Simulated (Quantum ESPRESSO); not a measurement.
# Energy of FeCo against its magnetic moment

FeCo, cubic, space group Pm3̄m (No. 221), with a = 2.857 Å. The total spin moment was held at a series of values (the cell holds 2 atoms), computed with PBE in Quantum ESPRESSO (a plane-wave cutoff of 544 eV and 10 × 10 × 10 k-points). The second plot shows the slope dE/dM, which is the magnetic field needed to hold each moment (1 meV/μB is 17.3 T). Energies count from the state without a moment.

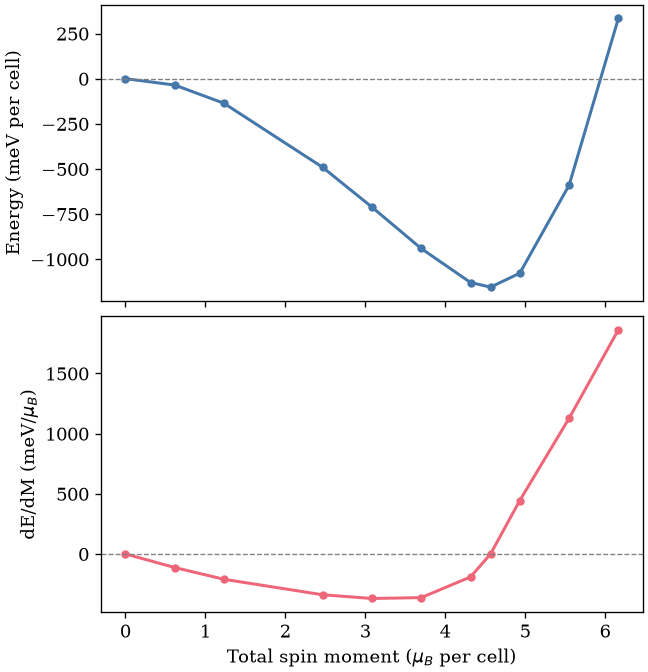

The curve falls from the start: without spin the crystal is unstable towards a moment, as by Stoner's criterion. A run with a free moment settles at 4.57 μB per cell, where the slope vanishes. The lowest point of the curve is 1150 meV below the state without spin. Holding 6.17 μB would take about 32000 T, far more than any laboratory magnet gives. Antiferromagnetic orders need runs of their own, so this doesn't tell whether one of them lies lower.

Wall times in the study that this comes from, which may hold more runs than are used here (Quantum ESPRESSO, PBE, spin-polarised, FeCo, 2 atoms, k-mesh 10×10×10, cutoff 544.2 eV), all on 2 MPI ranks of Arm Neoverse V2, shared host:

| run | runs | wall time |
| --- | --- | --- |
| whole script | 11 | 18 to 38 s each |
| whole script (not converged) | 1 | 3.7 min |

[This study's Quantum ESPRESSO runs used version 7.5.]
